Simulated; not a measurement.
# Al vacancy in SrAl₂S₄: how the atoms around it move

An Al vacancy in SrAl₂S₄, a crystal with space group Cccm: neutral, in a supercell of 55 atoms whose total spin moment was set to 1 μB. The atoms were relaxed with PBEsol.

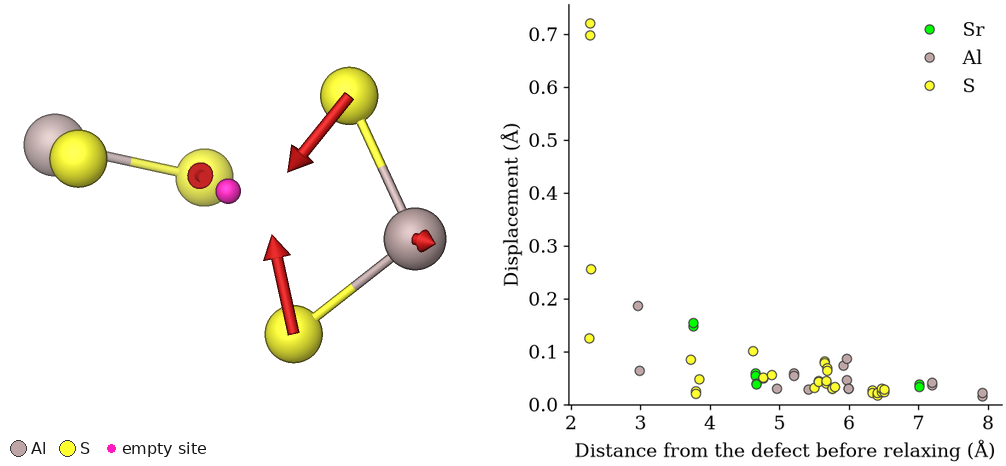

Left: the surroundings of the defect before relaxing, with arrows 2 times as long as the displacements. Right: how far each atom moves.

The nearest neighbours of the empty site are four S. Some of them move toward it and others away: S from 2.25–2.28 Å to 1.59–2.54 Å. The largest displacement is 0.72 Å; beyond 5.9 Å, half the shortest distance between a defect and its periodic image, no atom moves by more than 0.09 Å.

Measured cost: 6 min on 4 threads of Arm Neoverse V1, shared host (relaxation of atoms, PBEsol, spin-polarised, Sr8Al15S32, 55 atoms, k-mesh 1×1×1, cutoff 420 eV).
